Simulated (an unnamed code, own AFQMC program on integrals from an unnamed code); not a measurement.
# AlGeF (singlet): AFQMC on the coupled-cluster ladder at scale of all distances = 2.022, cc-pVDZ

How near does AFQMC come to the top of the ladder for AlGeF (singlet)?

Program: unnamed code, Gaussian basis, and an in-house AFQMC program on its integrals; all values are calculated. Level of theory: cc-pVDZ, frozen cores. These are calculated values, not measurements.

Plan: PBE (unrestricted); r2SCAN (unrestricted); PBE0 (unrestricted); B3LYP (unrestricted); wB97M-V (unrestricted); B2PLYP (unrestricted); CCSD(T) on RHF; CCSDT(Q) on RHF; Phaseless AFQMC, single-determinant trial on RHF; UHF; CCSD(T) on UHF; CCSDT(Q) on UHF; Phaseless AFQMC, CISD trial on UHF; Phaseless AFQMC, single-determinant trial on UHF.

1 further run of the same task is left out (it didn't finish).

## Step 1: The geometry

The geometry derives from a PBE0/def2-TZVP stationary point (not a proven minimum). All distances are scaled together. No spin-orbit coupling is included. The filled d shell of Ge may be among the frozen orbitals whatever the setting's name suggests; the logs give the count.

3 atoms, charge 0, spin multiplicity 1.

Atoms are counted from 1 here; the program's logs count them from 0.

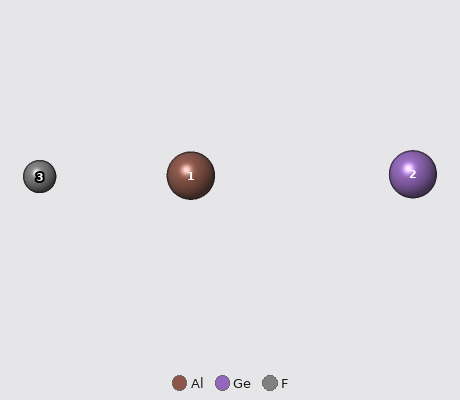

The structure; aluminium brown, germanium purple, fluorine grey; atoms are numbered from 1 in the order of the file.

## Step 2: PBE (unrestricted)

Input file in.yaml:

```yaml
crystal:
  periodic: [false, false, false]
  atoms:
    - {symbol: Al, position_ang: [0.000000, 0.000000, 0.521272]}
    - {symbol: Ge, position_ang: [0.000000, 0.000000, -4.376619]}
    - {symbol: F, position_ang: [0.000000, 0.000000, 3.855347]}
basis:
  gaussian: {orbitals: cc-pVDZ}
magnetization: {spin_polarized: true, initial_magnetization: 0}
hamiltonian: {xc: {name: PBE}}
output: {orbitals: {seedname: orbitals}}
```

Started as:

```bash
> dft run in.yaml --threads 1 --pin off --events-out ev --progress --plain --max-ram 1843MiB
```

What it wrote (excerpt; [...] marks lines left out):

```text
Functional definition: PBE
  name "PBE"
  cite "Perdew, Burke & Ernzerhof, Phys. Rev. Lett. 77, 3865 (1996) doi:10.1103/PhysRevLett.77.3865"
  parent pbe
[...]
640 factors; integrals over basis functions are off by at most 1.2e-3 eV
[...]
mean field -65810.71782900 eV, -2418.4992721091 hartree, gradient 8.5e-6 eV, S^2 1.103877; 18 other end points of the search recorded, 0 dependent functions left out
reference -65810.71786543 eV, -2418.4992734478 hartree; 27, 27 occupied and 32, 32 virtual orbitals, 640 factors
Total energy: -65810.71786543 eV, -2418.4992734478 hartree
```

Wall time 46 s (1 thread of Arm Neoverse V2, shared host).

From the report: ⟨S²⟩ of the determinant 1.104 (pure singlet: 0.00). The determinant is far from a pure spin state, so its energy mixes those of several spin states (harmless only where they are near-degenerate, as at dissociation).

## Step 3: r2SCAN (unrestricted)

in.yaml, as its differences from that of step 2:

```diff
@@ -9,3 +9,2 @@
 magnetization: {spin_polarized: true, initial_magnetization: 0}
-hamiltonian: {xc: {name: PBE}}
-output: {orbitals: {seedname: orbitals}}
+hamiltonian: {xc: {name: r2SCAN}}
```

Launched as before.

What it wrote (excerpt; [...] marks lines left out):

```text
Functional definition: r2SCAN
  name "r2SCAN"
  cite "Furness, Kaplan, Ning, Perdew & Sun, J. Phys. Chem. Lett. 11, 8208 (2020) doi:10.1021/acs.jpclett.0c02405"
  cite "Furness, Kaplan, Ning, Perdew & Sun, J. Phys. Chem. Lett. 11, 9248 (2020) doi:10.1021/acs.jpclett.0c03077"
  parent r2scan
[...]
640 factors; integrals over basis functions are off by at most 1.2e-3 eV
[...]
mean field -65822.91564767 eV, -2418.9475336773 hartree, gradient 5.1e-6 eV, S^2 1.120604; 25 other end points of the search recorded, 0 dependent functions left out
reference -65822.91566280 eV, -2418.9475342332 hartree; 27, 27 occupied and 32, 32 virtual orbitals, 640 factors
Total energy: -65822.91566280 eV, -2418.9475342332 hartree
```

It took 2.3 min on 1 thread of Arm Neoverse V2, shared host.

From the report: ⟨S²⟩ of the determinant 1.121 (pure singlet: 0.00). The determinant is far from a pure spin state, so its energy mixes those of several spin states (harmless only where they are near-degenerate, as at dissociation).

## Step 4: PBE0 (unrestricted)

in.yaml, as its differences from that of step 3:

```diff
@@ -9,2 +9,3 @@
 magnetization: {spin_polarized: true, initial_magnetization: 0}
-hamiltonian: {xc: {name: r2SCAN}}
+hamiltonian: {xc: {name: PBE0}}
+output: {orbitals: {seedname: orbitals}}
```

Launched as before.

What it wrote (excerpt; [...] marks lines left out):

```text
Functional definition: PBE0
  name "PBE0"
  cite "Adamo & Barone, J. Chem. Phys. 110, 6158 (1999) doi:10.1063/1.478522"
  cite "Perdew, Burke & Ernzerhof, Phys. Rev. Lett. 77, 3865 (1996) doi:10.1103/PhysRevLett.77.3865"
  parent pbe
[...]
640 factors; integrals over basis functions are off by at most 1.2e-3 eV
[...]
mean field -65812.32134983 eV, -2418.5582004125 hartree, gradient 1.2e-6 eV, S^2 1.259024; 21 other end points of the search recorded, 0 dependent functions left out
reference -65812.32137941 eV, -2418.5582014995 hartree; 27, 27 occupied and 32, 32 virtual orbitals, 640 factors
Total energy: -65812.32137941 eV, -2418.5582014995 hartree
```

Run time: 39 s. Hardware: 1 thread of Arm Neoverse V2, shared host.

From the report: ⟨S²⟩ of the determinant 1.259 (pure singlet: 0.00). The determinant is far from a pure spin state, so its energy mixes those of several spin states (harmless only where they are near-degenerate, as at dissociation).

## Step 5: B3LYP (unrestricted)

in.yaml, as its differences from that of step 4:

```diff
@@ -9,3 +9,2 @@
 magnetization: {spin_polarized: true, initial_magnetization: 0}
-hamiltonian: {xc: {name: PBE0}}
-output: {orbitals: {seedname: orbitals}}
+hamiltonian: {xc: {name: B3LYP}}
```

Launched as before.

What it wrote (excerpt; [...] marks lines left out):

```text
Functional definition: B3LYP
  name "B3LYP"
  cite "Stephens, Devlin, Chabalowski & Frisch, J. Phys. Chem. 98, 11623 (1994) doi:10.1021/j100096a001"
  cite "Becke, Phys. Rev. A 38, 3098 (1988) doi:10.1103/PhysRevA.38.3098"
  cite "Lee, Yang & Parr, Phys. Rev. B 37, 785 (1988) doi:10.1103/PhysRevB.37.785"
  cite "Vosko, Wilk & Nusair, Can. J. Phys. 58, 1200 (1980) doi:10.1139/p80-159"
[...]
640 factors; integrals over basis functions are off by at most 1.2e-3 eV
[...]
mean field -65827.25938563 eV, -2419.1071631029 hartree, gradient 6.8e-6 eV, S^2 1.177322; 15 other end points of the search recorded, 0 dependent functions left out
reference -65827.25962397 eV, -2419.1071718618 hartree; 27, 27 occupied and 32, 32 virtual orbitals, 640 factors
Total energy: -65827.25962397 eV, -2419.1071718618 hartree
```

It took 30 s on 1 thread of Arm Neoverse V2, shared host.

From the report: ⟨S²⟩ of the determinant 1.177 (pure singlet: 0.00). The determinant is far from a pure spin state, so its energy mixes those of several spin states (harmless only where they are near-degenerate, as at dissociation).

## Step 6: wB97M-V (unrestricted)

in.yaml, as its differences from that of step 5:

```diff
@@ -9,2 +9,3 @@
 magnetization: {spin_polarized: true, initial_magnetization: 0}
-hamiltonian: {xc: {name: B3LYP}}
+hamiltonian: {xc: {name: wB97M-V}}
+output: {orbitals: {seedname: orbitals}}
```

Launched as before.

What it wrote (excerpt; [...] marks lines left out):

```text
Functional definition: wB97M-V
  name "wB97M-V"
  cite "Mardirossian & Head-Gordon, J. Chem. Phys. 144, 214110 (2016) doi:10.1063/1.4952647"
  cite "Becke, J. Chem. Phys. 107, 8554 (1997) doi:10.1063/1.475007"
  cite "Vydrov & Van Voorhis, J. Chem. Phys. 133, 244103 (2010) doi:10.1063/1.3521275"
  # Of w^i u^j: cxij and so on, Table III.
[...]
  gx(w, u) = 1 - cx + cx01*u + cx10*w
  gss(w, u) = css00 + css04*u^4 + css10*w + css20*w^2 + css43*w^4*u^3
  gos(w, u) = cos00 + cos10*w + (cos20 + cos21*u)*w^2 + (cos60 + cos61*u)*w^6
[...]
      + integral(e_c_pw_mod_opposite_spin*gos(b97_w_opposite, b97_u_opposite)) + vv10(b, c)
640 factors; integrals over basis functions are off by at most 1.2e-3 eV
170 factors; integrals over basis functions are off by at most 3.8e-5 eV
[...]
mean field -65821.12847654 eV, -2418.8818563494 hartree, gradient 7.6e-6 eV, S^2 1.098928; 9 other end points of the search recorded, 0 dependent functions left out
reference -65821.12852101 eV, -2418.8818579836 hartree; 27, 27 occupied and 32, 32 virtual orbitals, 640 factors
Total energy: -65821.12852101 eV, -2418.8818579836 hartree
```

Run time: 73 s. Hardware: 1 thread of Arm Neoverse V2, shared host; peak memory 0.3 GiB.

From the report: ⟨S²⟩ of the determinant 1.099 (pure singlet: 0.00). The determinant is far from a pure spin state, so its energy mixes those of several spin states (harmless only where they are near-degenerate, as at dissociation).

## Step 7: B2PLYP (unrestricted)

in.yaml, as its differences from that of step 6:

```diff
@@ -9,3 +9,3 @@
 magnetization: {spin_polarized: true, initial_magnetization: 0}
-hamiltonian: {xc: {name: wB97M-V}}
-output: {orbitals: {seedname: orbitals}}
+hamiltonian: {xc: {name: B2PLYP}}
+correlation: {electrons: outside_noble_gas}
```

Launched as before.

What it wrote (excerpt; [...] marks lines left out):

```text
Functional definition: B2PLYP
  name "B2PLYP"
  cite "Grimme, J. Chem. Phys. 124, 034108 (2006) doi:10.1063/1.2148954"
  cite "Becke, Phys. Rev. A 38, 3098 (1988) doi:10.1103/PhysRevA.38.3098"
  cite "Lee, Yang & Parr, Phys. Rev. B 37, 785 (1988) doi:10.1103/PhysRevB.37.785"
[...]
640 factors; integrals over basis functions are off by at most 1.2e-3 eV
[...]
mean field -65806.36779620 eV, -2418.3394113522 hartree, gradient 9.1e-8 eV, S^2 1.417518; 18 other end points of the search recorded, 0 dependent functions left out
20 core orbitals not correlated: weight in the atoms' cores, before any rotation towards them, 1.000 or more for the frozen orbitals, at most 0.000 for the correlated occupied ones
reference -65806.36794872 eV, -2418.3394169571 hartree; 7, 7 occupied and 32, 32 virtual orbitals, 640 factors
second order -8.58102007 eV of doubles, -0.00000000 eV of singles
Total energy: -65808.68482414 eV, -2418.4245605583 hartree
```

It took 48 s on 1 thread of Arm Neoverse V2, shared host.

From the report: ⟨S²⟩ of the determinant 1.418 (pure singlet: 0.00). The determinant is far from a pure spin state, so its energy mixes those of several spin states (harmless only where they are near-degenerate, as at dissociation).

## Step 8: CCSD(T) on RHF

in.yaml, as its differences from that of step 7:

```diff
@@ -8,4 +8,3 @@
   gaussian: {orbitals: cc-pVDZ}
-magnetization: {spin_polarized: true, initial_magnetization: 0}
-hamiltonian: {xc: {name: B2PLYP}}
-correlation: {electrons: outside_noble_gas}
+magnetization: {spin_polarized: false}
+correlation: {method: ccsd_t, electrons: outside_noble_gas, hamiltonian_folder: ham}
```

Launched as before.

What it wrote (excerpt; [...] marks lines left out):

```text
Functional definition: HF
  name "HF"
  cite "Fock, Z. Phys. 61, 126 (1930) doi:10.1007/BF01340294"
  parent pbe
[...]
640 factors; integrals over basis functions are off by at most 1.2e-3 eV
[...]
mean field -65755.39664660 eV, -2416.4662561538 hartree, gradient 5.4e-6 eV, S^2 0.000000; 10 other end points of the search recorded, 0 dependent functions left out; unrestricted orbitals would lower it
[...]
determinant -65755.39664660 eV, -2416.4662561538 hartree, with singles and doubles -65764.16776533 eV, -2416.7885888219 hartree
determinant -65755.16642603 eV, -2416.4577957042 hartree, with singles and doubles -65764.02658128 eV, -2416.7834004037 hartree
determinant -65755.16642603 eV, -2416.4577957042 hartree, with singles and doubles -65764.02658080 eV, -2416.7834003861 hartree
[...]
determinant -65755.16642603 eV, -2416.4577957042 hartree, with singles and doubles -65764.13909926 eV, -2416.7875353631 hartree
determinant -65755.16642603 eV, -2416.4577957042 hartree, with singles and doubles -65764.02658173 eV, -2416.7834004204 hartree
determinant -65755.16642603 eV, -2416.4577957042 hartree, with singles and doubles -65764.13910019 eV, -2416.7875353974 hartree
unrestricted determinant -65757.45702461 eV, -2416.5419736492 hartree, S^2 2.0255
20 core orbitals not correlated: weight in the atoms' cores, before any rotation towards them, 1.000 or more for the frozen orbitals, at most 0.000 for the correlated occupied ones
reference -65755.39664660 eV, -2416.4662561538 hartree; 7, 7 occupied and 32, 32 virtual orbitals, 640 factors
second order -7.68798868 eV of doubles, -0.00000000 eV of singles
cycle   1  -8.84325533 eV  change    2.2e-6 eV  update   4.8e-6
cycle   2  -8.84325481 eV  change    5.2e-7 eV  update   5.1e-6
perturbative correction -0.29784671 eV, -0.0109456648 hartree
Total energy: -65764.53774812 eV, -2416.8021854387 hartree
```

It took 34 s on 1 thread of Arm Neoverse V2, shared host.

From the report: correlation -9.1411 eV; T1 0.055; largest double amplitude 0.23.

This run also writes the integrals to the folder ham.

## Step 9: CCSDT(Q) on RHF

in.yaml, as its differences from that of step 8:

```diff
@@ -9,2 +9,2 @@
 magnetization: {spin_polarized: false}
-correlation: {method: ccsd_t, electrons: outside_noble_gas, hamiltonian_folder: ham}
+correlation: {method: ccsdt_q, electrons: outside_noble_gas}
```

Same command.

What it wrote (excerpt; [...] marks lines left out):

```text
Functional definition: HF
  name "HF"
  cite "Fock, Z. Phys. 61, 126 (1930) doi:10.1007/BF01340294"
  parent pbe
[...]
1032 factors; integrals over basis functions are off by at most 1.6e-7 eV
[...]
mean field -65755.39665261 eV, -2416.4662563747 hartree, gradient 5.0e-6 eV, S^2 0.000000; 9 other end points of the search recorded, 0 dependent functions left out; unrestricted orbitals would lower it
[...]
determinant -65755.39665261 eV, -2416.4662563747 hartree, with singles and doubles -65764.16779742 eV, -2416.7885900012 hartree
determinant -65755.16642626 eV, -2416.4577957125 hartree, with singles and doubles -65764.02660953 eV, -2416.7834014418 hartree
determinant -65755.39665261 eV, -2416.4662563747 hartree, with singles and doubles -65764.23993421 eV, -2416.7912409795 hartree
determinant -65755.16642626 eV, -2416.4577957125 hartree, with singles and doubles -65764.13912472 eV, -2416.7875362988 hartree
[...]
unrestricted determinant -65757.45712215 eV, -2416.5419772337 hartree, S^2 2.0255
20 core orbitals not correlated: weight in the atoms' cores, before any rotation towards them, 1.000 or more for the frozen orbitals, at most 0.000 for the correlated occupied ones
reference -65755.39665261 eV, -2416.4662563747 hartree; 7, 7 occupied and 32, 32 virtual orbitals, 1032 factors
second order -7.68803495 eV of doubles, -0.00000000 eV of singles
cycle   1  -8.03324281 eV  change   -3.5e-1 eV  update   2.0e-1
[...]
cycle  22  -9.15820761 eV  change   -1.7e-9 eV  update   3.1e-7
perturbative correction -0.26398133 eV, -0.0097011349 hartree
Total energy: -65764.81884155 eV, -2416.8125154316 hartree
```

Wall time 69 s (1 thread of Arm Neoverse V2, shared host); peak memory 0.4 GiB.

From the report: correlation -9.4222 eV; T1 0.070; largest double amplitude 0.29.

## Step 10: Phaseless AFQMC, single-determinant trial on RHF

It reads the integrals that the CCSD(T) run on this determinant wrote.

Started as:

```bash
> afqmc ham --method phaseless --trial hf --walkers 120 --populations 1 --least-time 40 --time-step 0.005 --steps-per-block 20 --equilibration-blocks 160 --max-blocks 600 --target-error 0.0027 --factor-cut 1e-05 --seed 2113 --taylor-order 6
```

What it wrote:

```text
orbitals 39  electrons 7 7  factors 232 of 640
reference energy -2416.46625615 Eh
CCSD correlation -0.32498374 Eh in 29 cycles, weight of the determinant in the CISD state 0.6889
energy of the start -2416.466256 Eh
 block  time / (1/Eh)  mean weight  energy / Eh
     1     0.100  1.0030  -2416.560559
     2     0.200  1.0029  -2416.623321
     3     0.300  1.0009  -2416.662045
     4     0.400  1.0003  -2416.683951
     5     0.500  1.0038  -2416.704040
     6     0.600  1.0022  -2416.698601
     7     0.700  1.0006  -2416.720666
     8     0.800  1.0002  -2416.730263
     9     0.900  1.0023  -2416.764395
    10     1.000  1.0008  -2416.780820
    20     2.000  0.9989  -2416.758436
    39     3.900  1.0011  -2416.730852
    58     5.800  1.0017  -2416.779697
    77     7.700  0.9991  -2416.764318
    96     9.600  0.9973  -2416.772205
   115    11.500  1.0021  -2416.777054
   134    13.400  1.0014  -2416.798867
   153    15.300  0.9997  -2416.824320
   172    17.200  0.9976  -2416.753180
   191    19.100  0.9993  -2416.794136
   210    21.000  1.0033  -2416.873051
   229    22.900  1.0006  -2416.830234
   248    24.800  0.9999  -2416.874425
   267    26.700  0.9999  -2416.761285
   286    28.600  1.0000  -2416.885808
   305    30.500  0.9982  -2416.770584
   324    32.400  0.9894  -2416.799164
   343    34.300  0.9985  -2416.902622
   362    36.200  0.9970  -2416.814646
   381    38.100  0.9994  -2416.962967
   400    40.000  1.0001  -2416.815912
   419    41.900  0.9968  -2416.791893
   438    43.800  0.9988  -2416.880231
   457    45.700  0.9992  -2416.770379
   476    47.600  1.0028  -2416.856910
   495    49.500  0.9987  -2416.826490
   514    51.400  1.0016  -2416.800685
   533    53.300  1.0069  -2416.922200
   552    55.200  1.0009  -2416.818095
   571    57.100  1.0034  -2416.830979
   590    59.000  1.0020  -2416.831217
   609    60.900  0.9981  -2416.804388
   628    62.800  1.0010  -2416.840335
   647    64.700  1.0007  -2416.837044
   666    66.600  1.0012  -2416.787881
   685    68.500  0.9989  -2416.819335
   704    70.400  1.0022  -2416.875785
   723    72.300  1.0050  -2416.971396
   742    74.200  0.9979  -2416.829204
blocks merged  error / Eh  count
     1  0.002450  600
     2  0.003090  300
     4  0.004008  150
     8  0.004990  75
    16  0.005648  37
    32  0.007265  18
    64  0.009581  9
energy -2416.832351 +/- 0.007265 Eh
```

Energy -65765.3586 ± 0.1977 eV. The run doesn't count as converged. Caveats: constraint bias not in the error; error not settled; error above the target. The error still grows with block length (0.1537 to 0.2607 eV), so the bar may be too small.

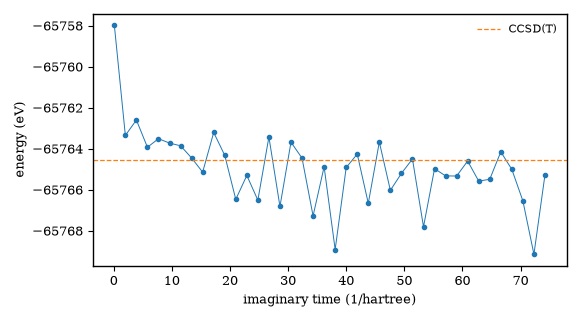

Block energies along the walk.

## Step 11: UHF

in.yaml, as its differences from that of step 9:

```diff
@@ -8,3 +8,4 @@
   gaussian: {orbitals: cc-pVDZ}
-magnetization: {spin_polarized: false}
-correlation: {method: ccsdt_q, electrons: outside_noble_gas}
+magnetization: {spin_polarized: true, initial_magnetization: 0}
+hamiltonian: {xc: hf}
+output: {orbitals: {seedname: orbitals}}
```

Started as:

```bash
> dft run in.yaml --threads 1 --pin off --events-out ev --progress --plain --max-ram 1843MiB
```

What it wrote (excerpt; [...] marks lines left out):

```text
Functional definition: HF
  name "HF"
  cite "Fock, Z. Phys. 61, 126 (1930) doi:10.1007/BF01340294"
  parent pbe
[...]
640 factors; integrals over basis functions are off by at most 1.2e-3 eV
[...]
mean field -65757.45702464 eV, -2416.5419736503 hartree, gradient 2.8e-6 eV, S^2 2.025529; 15 other end points of the search recorded, 0 dependent functions left out
reference -65757.45702464 eV, -2416.5419736503 hartree; 27, 27 occupied and 32, 32 virtual orbitals, 640 factors
Total energy: -65757.45702464 eV, -2416.5419736503 hartree
```

Run time: 21 s. Hardware: 1 thread of Arm Neoverse V2, shared host.

From the report: ⟨S²⟩ of the determinant 2.026 (pure singlet: 0.00). The determinant is far from a pure spin state, so its energy mixes those of several spin states (harmless only where they are near-degenerate, as at dissociation).

## Step 12: CCSD(T) on UHF

in.yaml, as its differences from that of step 11:

```diff
@@ -9,3 +9,2 @@
 magnetization: {spin_polarized: true, initial_magnetization: 0}
-hamiltonian: {xc: hf}
-output: {orbitals: {seedname: orbitals}}
+correlation: {method: ccsd_t, electrons: outside_noble_gas, hamiltonian_folder: ham}
```

Launched as before.

What it wrote (excerpt; [...] marks lines left out):

```text
Functional definition: HF
  name "HF"
  cite "Fock, Z. Phys. 61, 126 (1930) doi:10.1007/BF01340294"
  parent pbe
[...]
640 factors; integrals over basis functions are off by at most 1.2e-3 eV
[...]
mean field -65757.45702464 eV, -2416.5419736503 hartree, gradient 1.8e-7 eV, S^2 2.025529; 89 other end points of the search recorded, 0 dependent functions left out
determinant -65757.45702464 eV, -2416.5419736503 hartree, with singles and doubles -65764.42776180 eV, -2416.7981435161 hartree
determinant -65757.44440830 eV, -2416.5415100085 hartree, with singles and doubles -65764.41626594 eV, -2416.7977210508 hartree
determinant -65757.44306400 eV, -2416.5414606064 hartree, with singles and doubles -65764.41437545 eV, -2416.7976515768 hartree
determinant -65757.43024441 eV, -2416.5409894949 hartree, with singles and doubles -65764.40268359 eV, -2416.7972219086 hartree
[...]
determinant -65756.56575614 eV, -2416.5092201372 hartree, with singles and doubles -65764.95796626 eV, -2416.8176281703 hartree
determinant -65756.46257458 eV, -2416.5054282846 hartree, with singles and doubles -65764.89966256 eV, -2416.8154855492 hartree
[...]
20 core orbitals not correlated: weight in the atoms' cores, before any rotation towards them, 1.000 or more for the frozen orbitals, at most 0.000 for the correlated occupied ones
reference -65756.56575614 eV, -2416.5092201371 hartree; 7, 7 occupied and 32, 32 virtual orbitals, 640 factors
second order -7.34693032 eV of doubles, -0.00000000 eV of singles
cycle   1  -8.39220967 eV  change    4.4e-7 eV  update   6.3e-5
[...]
cycle   8  -8.39218435 eV  change    5.6e-6 eV  update   2.5e-6
perturbative correction -0.36625684 eV, -0.0134596905 hartree
WARN: the results are in doubt because among natural orbitals the method converges to other amplitudes
Total energy: -65765.32419733 eV, -2416.8310869140 hartree
In doubt: among natural orbitals the method converges to other amplitudes
```

It took 2.3 min on 1 thread of Arm Neoverse V2, shared host.

From the report: ⟨S²⟩ of the determinant 1.031 (pure singlet: 0.00); correlation -8.7584 eV; T1 0.058; largest double amplitude 0.23. The determinant is far from a pure spin state, so its energy mixes those of several spin states (harmless only where they are near-degenerate, as at dissociation). Mind the lines of doubt at the end of the log.

This run also writes the integrals to the folder ham.

[end of part 1 of 2]
